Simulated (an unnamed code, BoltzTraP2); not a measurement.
# NaLaS2: band edges, effective masses and transport

Aim: where do the bands of NaLaS2 have their extrema, how heavy are electrons and holes, and what Seebeck coefficient follows?

Calculated with the unnamed code; DFT LDA, scalar-relativistic, plane waves, PAW.

## (1) Starting point

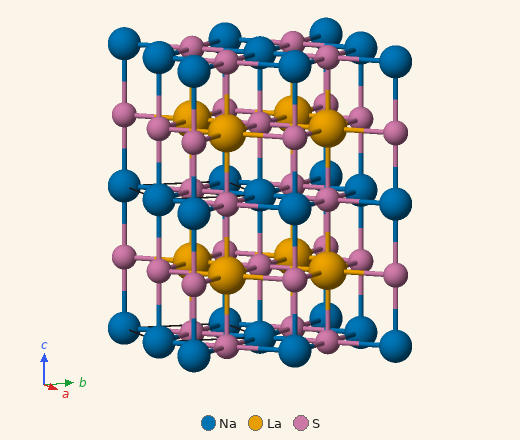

The starting structure, seen slightly off an axis (sodium blue, lanthanum orange, sulfur pink). 2×2×2 cells are drawn. Some periodic images of atoms are drawn too.

## (2) A first look on a coarse mesh

A cheap first run: it tells metal from semiconductor and sets the mesh and the occupations of what follows.

Input file input.yaml:

```yaml
crystal:
  lattice:
    - [4.20197, 0.0, 0.0]
    - [0.0, 4.20197, 0.0]
    - [0.0, 0.0, 5.655611]
  atoms:
    - { symbol: Na, position: [0.0, 0.0, 0.0] }
    - { symbol: La, position: [0.5, 0.5, 0.5] }
    - { symbol: S, position: [0.0, 0.0, 0.5] }
    - { symbol: S, position: [0.5, 0.5, 0.0] }
kpoints:
  mp_grid: { grid: [4, 4, 4] }
hamiltonian:
  xc: lda
scf:
  occupations: { method: gaussian, width: 0.1 }
output:
  forces: true
  stress: true
  eigenvalues: true
```

Launch:

```sh
$ dft run input.yaml --threads 2 --pin off --max-ram 5120MiB --backend cpu --events-out ev --progress --plain --runs-dir out
```

Numbers of over 12 decimals in the logs are rounded to 6 here.

Output:

```text
Engine: dft, aarch64-unknown-linux-gnu
Pseudopotentials: kind: paw
Pseudopotential: Na, paw, valence charge 9, recommended cutoff 420 eV (normal), Na.paw
Pseudopotential: La, paw, valence charge 11, recommended cutoff 420 eV (normal), La.paw
Pseudopotential: S, paw, valence charge 6, recommended cutoff 420 eV (normal), S.paw
Functional definition: SPW92
  exchange = slater_x
  correlation = pw_c
Crystal: 4 atoms, lattice volume = 99.859 Å³
Basis set: ecut = 420 eV, 1927 PW (Γ)
Bands: 20, of which v1, the nominal top of the filled ones, is band 16 counted from 1 (15 counted from 0)
Symmetry: 16 space group operations
Space group: P4/mmm (ITA 123), of the structure as read, at distance tolerance 4.6e-5 Å
k-points: 18 of 64
Non-local potential: Na, projectors of the file, l = 0: 3, l = 1: 2, l = 2: 1
Non-local potential: La, projectors of the file, l = 0: 3, l = 1: 2, l = 2: 2, l = 3: 3
Non-local potential: S, projectors of the file, l = 0: 2, l = 1: 2, l = 2: 2
PAW form: soft (Blöchl's): semilocal exchange-correlation on the pseudo side does not see the compensation charge
PAW frozen core: Na, regenerated for the run's functional, and the local potential with it (the file was generated under x = pbe(κ = 0.804, μ = 0.219515), c = pbe(β = 0.066725))
PAW frozen core: La, regenerated for the run's functional, and the local potential with it (the file was generated under x = pbe(κ = 0.804, μ = 0.219515), c = pbe(β = 0.066725))
PAW frozen core: S, regenerated for the run's functional, and the local potential with it (the file was generated under x = pbe(κ = 0.804, μ = 0.219515), c = pbe(β = 0.066725))
PAW one-centre angular grid: Na, 110 points (default); XC on 64 Gauss nodes
PAW one-centre angular grid: La, 590 points (default); XC on 64 Gauss nodes
PAW one-centre angular grid: S, 110 points (default); XC on 64 Gauss nodes
Initial density: superposition of atomic densities (neutral atoms: chi_scale 0, normalization atom), corrected by the library's trained network
Initial wavefunctions: pseudopotential atomic-orbital guess
Functional: x = slater, c = lda
SCF iter   1: F=—  HF=-9288.951785 eV  |F-HF|=—  |Δ(HF+E_count)|=         —  Δρ=6.27e-3  dr2=3.26e-2  ethr=1.77e-3  ⟨swp⟩=3.9  Hψ=1386  notcnv=0
preconditioner: auto → Resta (q_TF=auto, 2.257 Å⁻¹)  ε∞=4.3  [insulator: Δε(μ)=0.667 eV  Ē_g=9.578 eV  σ=0.100 eV  W_gap=1.00  n_scr=20 (ndim 8)  ℏωp=17.4 eV  f_vac=0.000  D(μ)=0.00/eV (n_scr^D=0)  ε∞_Penn≈4.3]
SCF iter   2: F=—  HF=-9288.941155 eV  |F-HF|=—  |Δ(HF+E_count)|=   1.06e-2  Δρ=2.53e-3  dr2=4.23e-3  ethr=1.02e-4  ⟨swp⟩=2.5  Hψ=864  notcnv=0
SCF iter   3: F=—  HF=-9288.940174 eV  |F-HF|=—  |Δ(HF+E_count)|=   9.81e-4  Δρ=9.46e-4  dr2=8.43e-4  ethr=1.32e-5  ⟨swp⟩=1.8  Hψ=469  notcnv=0
SCF iter   4: F=—  HF=-9288.939986 eV  |F-HF|=—  |Δ(HF+E_count)|=   1.88e-4  Δρ=1.74e-4  dr2=4.67e-5  ethr=2.64e-6  ⟨swp⟩=2.0  Hψ=502  notcnv=0
SCF iter   5: F=—  HF=-9288.939975 eV  |F-HF|=—  |Δ(HF+E_count)|=   1.07e-5  Δρ=6.07e-5  dr2=5.16e-6  ethr=1.46e-7  ⟨swp⟩=2.0  Hψ=646  notcnv=0
SCF iter   6: F=—  HF=-9288.939975 eV  |F-HF|=—  |Δ(HF+E_count)|=   8.64e-7  Δρ=1.12e-5  dr2=1.13e-7  ethr=1.61e-8  ⟨swp⟩=2.0  Hψ=606  notcnv=0
SCF iter   7: F=-9288.939975 eV  HF=-9288.939975 eV  |F-HF|=6.10e-9  |Δ(HF+E_count)|=   3.25e-8  Δρ=2.39e-6  dr2=9.39e-9  ethr=3.13e-10  ⟨swp⟩=5.8  Hψ=1645  notcnv=0
SCF 1 converged in 7 iterations: F = -9288.939975 eV  dr2 = 9.39e-9
  greatest PAW one-centre occupation: 0.999 electrons in one spin orbital (limit 2), on the Na atom at site 0 (counted from 0), in its partial waves of l = 0
SCF converged after 7 iterations
Free energy (F): -9288.939975 eV
Harris-Foulkes:  -9288.939975 eV  (|F-HF|=6.10e-9)
Internal energy: -9288.939975 eV  (E = F + TS)
E sigma→0 (E₀):  -9288.939975 eV
Entropy (-TS):   -0.000000 eV (-0.000 meV/atom)
Fermi energy:    6.016882 eV
--- Per-component energies (eV) ---
  E_band       = -266.475385
  E_kinetic    = 525.809080
  E_local      = -1889.202290  (includes V_loc(G=0)·N_el)
  E_nonlocal   = 276.082128
  E_hartree    = 656.709257
  E_xc         = -369.133604
  E_vxc        = -372.674838  (∫ρ·V_xc dr)
  E_paw        = -6627.385379  (= ΣΔE_a)
  E_vpaw       = -119.905019  (= ΣTr[D̂ρ^β])
  E_aug_tail   = -0.000028  (compensation charges beyond the density's cutoff)
  E_ewald      = -1862.589141
  E_core_change = 0.770001  (= ΣΔE_core)
  E_smearing   = -0.000000  (= −TS)
  E_closure    = 0.000000  (closes the sum)
  Σ components = -9288.939975   (vs F -9288.939975, Δ=0.00e0)
--- Forces (eV/Å), atoms counted from 1 ---
  atom   1  Na    -0.00000000     0.00000000     0.00000000
  atom   2  La    -0.00000000    -0.00000000     0.00000000
  atom   3  S      0.00000000     0.00000000     0.00000000
  atom   4  S      0.00000000     0.00000000     0.00000000
  max |Σ_I F_I| component: 3.99e-30 eV/Å
--- Stress (GPa, compression-positive) ---
       -3.498149       0.000000       0.000000
        0.000000      -3.498149       0.000000
        0.000000       0.000000      -3.813843
  P = ⅓ Tr σ = -3.6034 GPa (-36.034 kbar)
--- Band table (eV; the first three rows and the last of 18) ---
  k-point 0: bands = [... 12 lower, 4.3973, 5.5694, 5.6101, 5.6101, 6.3644, 8.5905, 8.7545, 8.9392]
  k-point 1: bands = [... 12 lower, 4.4131, 4.5151, 5.4013, 5.4013, 6.4048, 8.5640, 8.7505, 8.7779]
  k-point 2: bands = [... 12 lower, 4.4340, 4.4340, 5.2164, 5.2164, 6.4472, 8.5349, 8.7442, 8.7442]
  k-point 17: bands = [... 12 lower, 3.9707, 3.9997, 4.1620, 4.1620, 8.5861, 8.5861, 8.6721, 8.6721]
```

Run time: 1 s. Hardware: 2 threads of Arm Neoverse V2, shared host; peak memory 0.35 GiB; 1.9 s of CPU time.

A gap read on the k-mesh alone can miss the band edges.

Numbers from this step:

```yaml
free_energy: -9288.9400 eV
pressure: -3.603 GPa
energy_per_atom: -2322.2350 eV
volume_per_atom: 24.96 Å³
vbm_k: 0, -0.5, 0
cbm_k: 0, 0, 0
gap_on_the_ground_state_mesh: 0.7050 eV
direct_gap_on_the_ground_state_mesh: 0.7543 eV
```

The cell starts stretched (-3.6 GPa), and the mesh shows a gap of 0.71 eV.

## (3) Relaxing the structure, k-mesh 6×6×6

Gaps and masses hang on the geometry, which is therefore relaxed at this level first.

input.yaml, the sections that differ from step 2:

```yaml
kpoints:
  mp_grid: { grid: [6, 6, 6] }
scf:
  occupations: { method: gaussian, width: 0.02 }
relax:
  adjacent_minimum: "off"
  f_tol: 0.005
  max_steps: 80
  cell: { stress_tol: 0.05 }
# crystal, hamiltonian, output: as in step 2
```

Output:

```text
[...]
Crystal: 4 atoms, lattice volume = 99.859 Å³
Basis set: ecut = 420 eV, 1927 PW (Γ)
Bands: 20, of which v1, the nominal top of the filled ones, is band 16 counted from 1 (15 counted from 0)
Symmetry: 16 space group operations
[...]
k-points: 40 of 216
[...]
SCF iter   1: F=—  HF=-9288.960948 eV  |F-HF|=—  |Δ(HF+E_count)|=         —  Δρ=6.30e-3  dr2=3.38e-2  ethr=1.77e-3  ⟨swp⟩=4.4  Hψ=3222  notcnv=0
[...]
SCF iter   7: F=-9288.949733 eV  HF=-9288.949733 eV  |F-HF|=7.71e-9  |Δ(HF+E_count)|=   3.41e-8  Δρ=2.68e-6  dr2=1.02e-8  ethr=3.13e-10  ⟨swp⟩=5.8  Hψ=3635  notcnv=0
SCF 1 converged in 7 iterations: F = -9288.949733 eV  dr2 = 1.02e-8
[...]
relax step   1: F+E_penalty+E_count = -9288.94973336 eV  Δ(F+E_penalty+E_count) = +0.000e0 eV  max|allowed force component| = 1.272e-29 eV/Å  Δτ_max = 0.0000 Å  P = -3.648 GPa  Ω = 99.859 Å³  (7 SCF iters, dr2 threshold 1.00e-7 eV, accepted)
Crystal: 4 atoms, lattice volume = 89.273 Å³
Basis set: ecut = 420 eV, 1739 PW (Γ)
[...]
iter 1 solved again at ethr=1.13e-4 eV; its pass at ethr=3.10e-3 eV (dr2=3.63e-2 eV) is discarded
[...]
SCF iter   6: F=-9288.973244 eV  HF=-9288.973244 eV  |F-HF|=2.83e-8  |Δ(HF+E_count)|=   7.61e-8  Δρ=9.91e-6  dr2=5.32e-8  ethr=1.25e-9  ⟨swp⟩=7.6  Hψ=4019  notcnv=0
the search or the solves at the SCF's close seem to have found levels that the self-consistency loop had missed (the run counts 1). By its estimate they hold under 1e-12 electrons; where the run keeps them, the occupations were computed again with them
SCF 2 converged in 6 iterations: F = -9288.973244 eV  dr2 = 5.32e-8
relax step   2: F+E_penalty+E_count = -9288.97324388 eV  Δ(F+E_penalty+E_count) = -2.351e-2 eV  max|allowed force component| = 1.302e-29 eV/Å  Δτ_max = 0.0000 Å  P = +3.709 GPa  Ω = 89.273 Å³  energy of the carried Pulay correction = +3.772e-4 eV  (6 SCF iters, dr2 threshold 4.00e-7 eV, accepted)
Crystal: 4 atoms, lattice volume = 94.287 Å³
Basis set: ecut = 420 eV, 1851 PW (Γ)
[...]
SCF iter   6: F=-9289.022220 eV  HF=-9289.022220 eV  |F-HF|=6.40e-9  |Δ(HF+E_count)|=   2.18e-8  Δρ=4.67e-6  dr2=1.65e-8  ethr=1.25e-9  ⟨swp⟩=6.3  Hψ=3797  notcnv=0
[...]
SCF 3 converged in 6 iterations: F = -9289.022220 eV  dr2 = 1.65e-8
relax step   3: F+E_penalty+E_count = -9289.02222039 eV  Δ(F+E_penalty+E_count) = -4.898e-2 eV  max|allowed force component| = 4.930e-30 eV/Å  Δτ_max = 0.0000 Å  P = -0.340 GPa  Ω = 94.287 Å³  energy of the carried Pulay correction = +1.933e-4 eV  (6 SCF iters, dr2 threshold 4.00e-7 eV, accepted)
[...]
relax step   4: F+E_penalty+E_count = -9289.02281079 eV  Δ(F+E_penalty+E_count) = -5.904e-4 eV  max|allowed force component| = 4.142e-30 eV/Å  Δτ_max = 0.0000 Å  P = -0.026 GPa  Ω = 93.827 Å³  energy of the carried Pulay correction = +2.097e-4 eV  (4 SCF iters, dr2 threshold 3.78e-7 eV, accepted)
[...]
SCF iter   5: F=-9289.022625 eV  HF=-9289.022625 eV  |F-HF|=1.46e-11  |Δ(HF+E_count)|=  2.91e-11  Δρ=1.60e-7  dr2=2.44e-11  ethr=1.00e-12  ⟨swp⟩=3.1  Hψ=3401  notcnv=0
SCF 5 converged in 5 iterations: F = -9289.022625 eV  dr2 = 2.44e-11
relax step   5: F+E_penalty+E_count = -9289.02262531 eV  Δ(F+E_penalty+E_count) = +1.855e-4 eV  max|allowed force component| = 5.670e-31 eV/Å  Δτ_max = 0.0000 Å  P = -0.026 GPa  Ω = 93.827 Å³  stress off target by 4.87e-2 GPa  SCF on the basis re-selected at this cell (its energy is not comparable with the rows above)  (5 SCF iters)
basis re-selected at this cell: Δ(F+E_penalty+E_count) = +1.855e-4 eV, ΔP = -0.000 GPa vs the last step (what re-selecting the basis moved, of the pressure what is left beyond the Pulay correction that the steps carried, after the strain that the cell walked since its last selection, with what the two solves' SCF thresholds leave and, on support functions, any second-order correction that the steps lacked; it is no m [...]
SCF converged after 5 iterations
Free energy (F): -9289.022625 eV
[...]
Internal energy: -9289.022625 eV  (E = F + TS)
E sigma→0 (E₀):  -9289.022625 eV
Fermi energy:    6.604892 eV
[...]
--- Stress (GPa, compression-positive) ---
       -0.048699       0.000000       0.000000
        0.000000      -0.048699       0.000000
        0.000000       0.000000       0.019265
  P = ⅓ Tr σ = -0.0260 GPa (-0.260 kbar)
--- Band table (eV; the first three rows and the last of 40) ---
  k-point 0: bands = [... 12 lower, 5.0396, 6.2419, 6.2419, 6.2772, 6.8796, 9.4861, 9.6845, 9.7641]
  k-point 1: bands = [... 12 lower, 5.0464, 5.6560, 6.1250, 6.1250, 6.9011, 9.4682, 9.6815, 9.7042]
  k-point 2: bands = [... 12 lower, 5.0634, 5.0634, 5.9161, 5.9161, 6.9456, 9.4297, 9.6689, 9.6689]
  k-point 39: bands = [... 12 lower, 4.4476, 4.5149, 4.8823, 4.8823, 9.4973, 9.4973, 9.5578, 9.5578]
--- Relaxed structure (4 steps of the walk, 4 accepted, 1 SCFs on fresh bases) ---
  F+E_penalty+E_count = -9289.02262531 eV   max|allowed force component| = 5.670e-31 eV/Å   (the final SCF, on the basis selected at the relaxed cell)
  cell:  # Å, volume = 93.8273 Å³
    - [4.106782, 0, 0.0]
    - [0, 4.106782, 0.0]
    - [0.0, 0.0, 5.563216]
  atoms:
    - { symbol: Na, position: [0, 0, 0.0] }
    - { symbol: La, position: [0.5, 0.5, 0.500000] }
    - { symbol: S, position: [0, 0, 0.500000] }
    - { symbol: S, position: [0.5, 0.5, 0.0] }
```

Run time: 10 s. Hardware: 2 threads; peak memory 0.4 GiB; 20 s of CPU time.

Step by step:

```
step  energy less that of the first step (eV)  largest force component (eV/Å)  pressure (GPa)  volume (Å³)
   1                                   0.0000                          0.0000           -3.65        99.86
   2                                  -0.0235                          0.0000            3.71        89.27
   3                                  -0.0725                          0.0000           -0.34        94.29
   4                                  -0.0731                          0.0000           -0.03        93.83
  5*                                  -0.0729                          0.0000           -0.03        93.83
```

Relaxation steps marked * repeat the geometry before them on a plane-wave basis chosen anew for their cell, so energy and pressure can jump there.

Forces are held to the 16 operations that the run works with; a distortion that breaks them can't arise in this run.

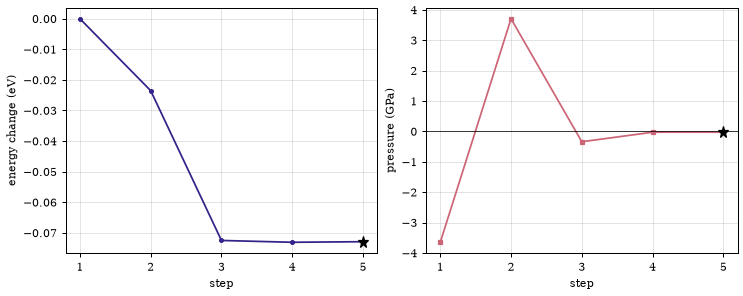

Energy and pressure along the relaxation. Stars mark steps on a basis chosen anew.

```
conventional cell, symmetrised  before  after  change
                         a (Å)   4.202  4.107  -2.3 %
                         b (Å)   4.202  4.107  -2.3 %
                         c (Å)   5.656  5.563  -1.6 %
              volume (Å³/atom)   24.96  23.46  -6.0 %
```

This step gave:

```
free energy                         : -9289.0226 eV
pressure                            : -0.02604 GPa
energy per atom                     : -2322.2557 eV
volume per atom                     : 23.46 Å³
VBM k                               : -0.5, -0.5, 0
gap on the ground-state mesh        : 0.5495 eV
direct gap on the ground-state mesh : 0.6024 eV
```

The relaxation ends with a pressure of -0.03 GPa.

## (4) Relaxation, k-mesh 10×10×6

This relaxation starts from the cell in which the run before ended, with a plane-wave basis chosen for that cell.

input.yaml, the sections that differ from step 3:

```yaml
crystal:
  lattice:
    - [4.1067820109, 0.0, 0.0]
    - [0.0, 4.1067820109, 0.0]
    - [0.0, 0.0, 5.5632157444]
  atoms:
    - { symbol: Na, position: [0.0, 0.0, 0.0] }
    - { symbol: La, position: [0.5, 0.5, 0.5] }
    - { symbol: S, position: [0.0, 0.0, 0.5] }
    - { symbol: S, position: [0.5, 0.5, 0.0] }
kpoints:
  mp_grid: { grid: [10, 10, 6] }
output:
  forces: true
  stress: true
  eigenvalues: true
  write_density: true
  write_potential: true
  elf: true
  volumetric_format: npy
# hamiltonian, scf, relax: as in step 3
```

Output:

```text
[...]
Crystal: 4 atoms, lattice volume = 93.827 Å³
Basis set: ecut = 420 eV, 1835 PW (Γ)
Bands: 20, of which v1, the nominal top of the filled ones, is band 16 counted from 1 (15 counted from 0)
Symmetry: 16 space group operations
[...]
k-points: 84 of 600
[...]
--- Relaxed structure (2 steps of the walk, 2 accepted, 1 SCFs on fresh bases) ---
[...]
cell:  # Å, volume = 93.7283 Å³
    - [4.104260, 0.0, 0.0]
    - [0.0, 4.104260, 0.0]
    - [0.0, 0.0, 5.564174]
  atoms:
    - { symbol: Na, position: [0, 0, 0.0] }
    - { symbol: La, position: [0.5, 0.5, 0.5] }
    - { symbol: S, position: [0, 0.0, 0.5] }
    - { symbol: S, position: [0.5, 0.5, 0.0] }
[key lines of the parts left out:]
SCF converged after 4 iterations
Free energy (F): -9289.023149 eV
Fermi energy:    6.613841 eV
P = ⅓ Tr σ = 0.0313 GPa (0.313 kbar)
```

It took 13 s on 2 threads; peak memory 0.46 GiB; 25 s of CPU time.

Little changed from the start: no atom moved by 0.005 Å and no cell edge by 0.1 %.

This step gave:

| Item | Value |
| --- | --- |
| free energy | -9289.0231 eV |
| pressure | 0.03125 GPa |
| energy per atom | -2322.2558 eV |
| volume per atom | 23.43 Å³ |
| gap on the ground-state mesh | 0.5438 eV |
| direct gap on the ground-state mesh | 0.5978 eV |

For the gap on the ground-state mesh, step 3 gave 0.549 eV; this run, with k-mesh 10×10×6, gives 0.544 eV.

## (5) Tight relaxation

The runs that follow take small differences, which need a base closer to rest than an ordinary relaxation gives.

Input file input.yaml:

```yaml
crystal:
  lattice:
    - [4.1042604537, 0.0, 0.0]
    - [0.0, 4.1042604537, 0.0]
    - [0.0, 0.0, 5.5641744743]
  atoms:
    - { symbol: Na, position: [0.0, 0.0, 0.0] }
    - { symbol: La, position: [0.5, 0.5, 0.5] }
    - { symbol: S, position: [0.0, 0.0, 0.5] }
    - { symbol: S, position: [0.5, 0.5, 0.0] }
kpoints:
  mp_grid: { grid: [10, 10, 6] }
hamiltonian:
  xc: lda
scf:
  occupations: { method: fixed }
output:
  forces: true
  stress: true
  eigenvalues: true
relax:
  adjacent_minimum: "off"
  f_tol: 0.001
  max_steps: 60
  cell: { stress_tol: 0.01 }
```

Output:

```text
[...]
Crystal: 4 atoms, lattice volume = 93.728 Å³
Basis set: ecut = 420 eV, 1835 PW (Γ)
Bands: 20, of which v1, the nominal top of the filled ones, is band 16 counted from 1 (15 counted from 0)
Symmetry: 16 space group operations
[...]
k-points: 84 of 600
[...]
--- Relaxed structure (3 steps of the walk, 3 accepted, 1 SCFs on fresh bases) ---
[...]
cell:  # Å, volume = 93.7761 Å³
    - [4.105266, 0, 0]
    - [0, 4.105266, 0]
    - [0, 0, 5.564289]
  atoms:
    - { symbol: Na, position: [0, 0, 0] }
    - { symbol: La, position: [0.500000, 0.500000, 0.5] }
    - { symbol: S, position: [0, 0, 0.5] }
    - { symbol: S, position: [0.500000, 0.500000, 0.0] }
[key lines of the parts left out:]
SCF converged after 5 iterations
Free energy (F): -9289.023155 eV
Fermi energy:    6.335844 eV
P = ⅓ Tr σ = -0.0006 GPa (-0.006 kbar)
```

It took 15 s on 2 threads; peak memory 0.45 GiB.

Little changed from the start: no atom moved by 0.005 Å and no cell edge by 0.1 %.

This step gave:

| Quantity | Value |
| --- | --- |
| free energy | -9289.0232 eV |
| pressure | -6.06e-4 GPa |
| volume per atom | 23.44 Å³ |
| gap on the ground-state mesh | 0.5463 eV |
| direct gap on the ground-state mesh | 0.5999 eV |

[end of part 1 of 4]

[Launcher and loader lines and one remark on files are left out of these logs.]

[Logs are printed without paths, hosts, clocks, repeated set-up lines and the standing remarks that a program may print on its own settings, such as how far it seeks lower states.]

[Hosts, paths, dates, database ids (printed as entryN), source tags and the programs' standing remarks are cut or masked in the printed files.]
